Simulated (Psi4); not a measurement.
**NCO (nco radical), run twice**

Aim: energy and one-electron properties of NCO (nco radical) at UHF/6-31G** (ZORA, density fitting, Cartesian functions).

The results are computed with Psi4 1.11.

2 further runs of the same task are left out: 1 that didn't finish, 1 set aside as unsound or not needed.

**Experimental background.**

NIST CCCBDB quotes, for the gas: dipole moment 0.64 D.

The runs below are set against these values where they give the same quantity.

**1. The structure to begin with**

NCO has 3 atoms, charge 0, and is taken as a doublet. SMILES: `[N]=C=O`. Geometry: relaxed at PBE0-D4/def2-TZVP.

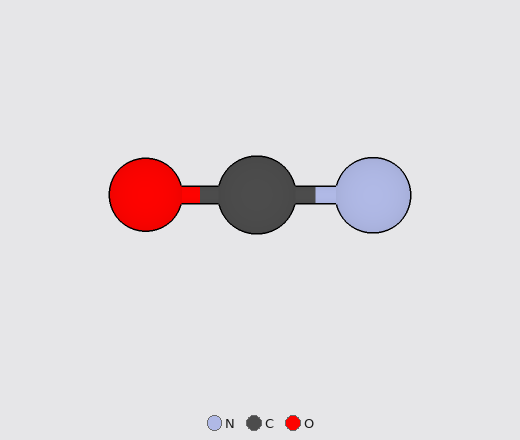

The structure, seen from a chosen angle (nitrogen light blue, carbon dark grey, oxygen red).

**2. The input as first written**

job.inp reads:

```
memory 1600 MB

molecule {
  0 2
  N      0.968200     0.423100     0.579200
  C     -0.013800    -0.006000    -0.008300
  O     -0.954400    -0.417100    -0.571000
  units angstrom
}

set basis 6-31G**
set reference uhf
set scf_type df
set maxiter 3
set fail_on_maxiter false
set relativistic zora

e, wfn = energy("scf", return_wfn=True)
oeprop(wfn, "MULLIKEN_CHARGES", "MAYER_INDICES", "WIBERG_LOWDIN_INDICES")
```

On the command line:

```sh
$ psi4 job.inp job.out -n 1
```

job.out:

```text
Psi4 1.11 release

Relativistic analytic gradients are not implemented yet, re-routing to finite differences.

   => Loading Basis Set <=

    Name: 6-31G**
    Role: ORBITAL
    Keyword: BASIS

         ---------------------------------------------------------
                                   SCF
                              UHF Reference
                        1 Threads,   1525 MiB Core
         ---------------------------------------------------------

  ==> Geometry <==

    Molecular point group: c1
    Full point group: C1

    Geometry (in Angstrom), charge = 0, multiplicity = 2:

       Center              X                  Y                   Z               Mass
    ------------   -----------------  -----------------  -----------------  -----------------
         N            0.000031536730    -0.000017200965     1.260477807679    14.003074004430
         C            0.000031536730    -0.000017200965     0.038345629885    12.000000000000
         O           -0.000051269541     0.000027963760    -1.132279353235    15.994914619570

  Running in c1 symmetry.

  Rotational constants: A = 847877175.62257  B =      0.39413  C =      0.39413 [cm^-1]
  Rotational constants: A = 25418718256198.87500  B =  11815.60263  C =  11815.60263 [MHz]
  Nuclear repulsion =   52.268880456139911

[... 91 lines left out ...]
                           Total Energy        Delta E     RMS |[F,P]|
[... 2 lines left out ...]
   @DF-UHF iter   1:  -167.20697511362167   -9.05897e-01   8.05616e-03 DIIS/ADIIS
[... 1 line left out ...]
   @DF-UHF iter   3:  -167.27022206383521   -2.08913e-02   1.00844e-03 DIIS/ADIIS
[... 1 line left out ...]
PsiException: Could not converge SCF iterations in 3 iterations.
[... 1 line left out ...]
  Energy and/or wave function did not converge, but proceeding anyway.
[... 4 lines left out ...]
   @S^2 Expected:                7.500000000E-01
[... 1 line left out ...]
   @S   Expected:                5.000000000E-01
[... 36 lines left out ...]
    Final Occupation by Irrep:
[... 10 lines left out ...]
    Nuclear Repulsion Energy =             52.2688804561399110
[... 1 line left out ...]
    Two-Electron Energy =                 111.3981263927809096
[... 24 lines left out ...]
 Dipole X            :          0.0000553           -0.0000003            0.0000550
[... 1 line left out ...]
 Dipole Z            :         -0.2522653           -0.0091017           -0.2613670
[... 32 lines left out ...]
    1     0.00000000000000     1.05519139580065     0.07232962823320
    2     1.05519139580065     0.00000000000000     0.80028640645993
    3     0.07232962823320     0.80028640645993     0.00000000000000

  Beta Contribution:
  Irrep: 1 Size: 3 x 3

                 1                   2                   3

    1     0.00000000000000     0.82858231780386     0.07638501615766
    2     0.82858231780386     0.00000000000000     1.09787096904306
    3     0.07638501615766     1.09787096904306     0.00000000000000

  Atomic Valences:

 #  #
 Irrep: 1
      1:    2.032488357995364
      2:    3.781931089107498
      3:    2.046872019893856

  Wiberg Bond Indices using Orthogonal Lowdin Orbitals:

  Total Bond Index:
  Irrep: 1 Size: 3 x 3

                 1                   2                   3

    1     0.00000000000000     2.25908704399481     0.27366191258345
    2     2.25908704399481     0.00000000000000     2.24494845378371
    3     0.27366191258345     2.24494845378371     0.00000000000000

  Alpha Contribution:
  Irrep: 1 Size: 3 x 3

                 1                   2                   3

    1     0.00000000000000     1.26421629659200     0.13663260862295
    2     1.26421629659200     0.00000000000000     0.99793286606548
    3     0.13663260862295     0.99793286606548     0.00000000000000

  Beta Contribution:
  Irrep: 1 Size: 3 x 3

                 1                   2                   3

    1     0.00000000000000     0.99487074740281     0.13702930396050
    2     0.99487074740281     0.00000000000000     1.24701558771823
    3     0.13702930396050     1.24701558771823     0.00000000000000

  Atomic Valences:

 #  #
 Irrep: 1
      1:    2.532748956578259
      2:    4.504035497778517
      3:    2.518610366367160

    Psi4 run time: 0:00:02.23
```

Run time: 3 s. Hardware: 1 thread of INTEL XEON PLATINUM 8581C at 2.30GHz (Emerald Rapids), shared host; peak memory 0.29 GiB.

**3. Diagnosis**

The SCF stopped at its cap without converging, and the program went on all the same: the numbers that follow in the log rest on unconverged orbitals.

The log says `Energy and/or wave function did not converge, but proceeding anyway.`. The fault: the iteration cap is too low for convergence. The sound input differs in these keys, not all of which need be the cause: iteration cap at its default in place of 3; fail on maxiter at its default in place of no.

**4. Second attempt**

calc.dat reads:

```
memory 1.6 GB

molecule geom {
  0 2
  N      0.968200     0.423100     0.579200
  C     -0.013800    -0.006000    -0.008300
  O     -0.954400    -0.417100    -0.571000
  units angstrom
}

set basis 6-31G**
set reference uhf
set scf_type df
set relativistic zora

energy_value, wavefunction = energy('scf', return_wfn=True)
oeprop(wavefunction, 'MULLIKEN_CHARGES', 'MAYER_INDICES', 'WIBERG_LOWDIN_INDICES')
print_variables()
```

On the command line:

```sh
$ psi4 -i calc.dat -o calc.out -n 1
```

calc.out:

```text
[...]
  Running in c1 symmetry.
[...]
  Nuclear repulsion =   52.268880456139911
[...]
  Multiplicity = 2
[...]
  Nalpha       = 11
  Nbeta        = 10
[...]
    Number of basis functions: 45
[...]
   @DF-UHF iter   1:  -167.20697511362167   -9.05897e-01   8.05616e-03 DIIS/ADIIS
[...]
   @DF-UHF iter  12:  -167.27414669338515   -1.49102e-08   4.63857e-07 DIIS
[...]
   @S^2 Observed:                8.421260137E-01
[...]
    Orbital Energies [Eh]
    ---------------------
    Alpha Occupied:
       1A    -20.740796     2A    -15.672663     3A    -11.424980
       4A     -1.542389     5A     -1.294865     6A     -0.803412
       7A     -0.727363     8A     -0.695418     9A     -0.640873
      10A     -0.547824    11A     -0.490696
    Alpha Virtual:
      12A      0.203751    13A      0.222920    14A      0.290474
      15A      0.519889    16A      0.692431    17A      0.698689
      18A      0.794709    19A      0.837541    20A      0.943718
      21A      0.966498    22A      0.977487    23A      1.207783
      24A      1.233584    25A      1.341024    26A      1.475245
[...]
  @DF-UHF Final Energy:  -167.27414669338515
   => Energetics <=
    Nuclear Repulsion Energy =             52.2688804561399110
    One-Electron Energy =                -330.8977098064665370
    Two-Electron Energy =                 111.3546826569414776
    Total Energy =                       -167.2741466933851484
  UHF NO Occupations:
  HONO-2 :    9  A 1.9952430
  HONO-1 :   10  A 1.9603812
[...]
 Multipole Moments:
 ------------------------------------------------------------------------------------
     Multipole            Electronic (a.u.)      Nuclear  (a.u.)        Total (a.u.)
 ------------------------------------------------------------------------------------
 L = 1.  Multiply by 2.5417464519 to convert [e a0] to [Debye]
 Dipole X            :          0.0000430           -0.0000003            0.0000427
 Dipole Y            :         -0.0000235            0.0000002           -0.0000233
 Dipole Z            :         -0.3073721           -0.0091017           -0.3164738
 Magnitude           :                                                    0.3164738
[...]
  Mulliken Charges: (a.u.)
   Center  Symbol    Alpha    Beta     Spin     Total
       1     N     4.16082  3.22433  0.93649 -0.38515
       2     C     2.42029  2.83628 -0.41599  0.74343
       3     O     4.41889  3.93939  0.47950 -0.35828
   Total alpha = 11.00000, Total beta = 10.00000, Total charge = -0.00000
  Mayer Bond Indices:
  Total Bond Index:
  Irrep: 1 Size: 3 x 3
[...]
```

Wall time 3.3 s (1 thread of INTEL XEON PLATINUM 8581C at 2.30GHz (Emerald Rapids), shared host); peak memory 0.29 GiB.

Atomic charges (e):

```
atom  Mulliken
  N1    -0.385
  C2    +0.743
  O3    -0.358
```

**5. Summary of results**

At UHF/6-31G** (ZORA, density fitting, Cartesian functions):

| quantity | value |
| --- | --- |
| total energy | -167.27415 Eh |
| dipole moment | 0.80 D |
| HOMO energy (highest over α and β) | -12.17 eV |
| LUMO energy (lowest over α and β) | -0.24 eV |
| ⟨S²⟩ | 0.842 |

Mulliken charges run from -0.39 on N1 to +0.74 on C2. Experiment gives 0.64 D for the dipole moment (NIST CCCBDB), so the computed value is 0.16 D (26 %) too high.
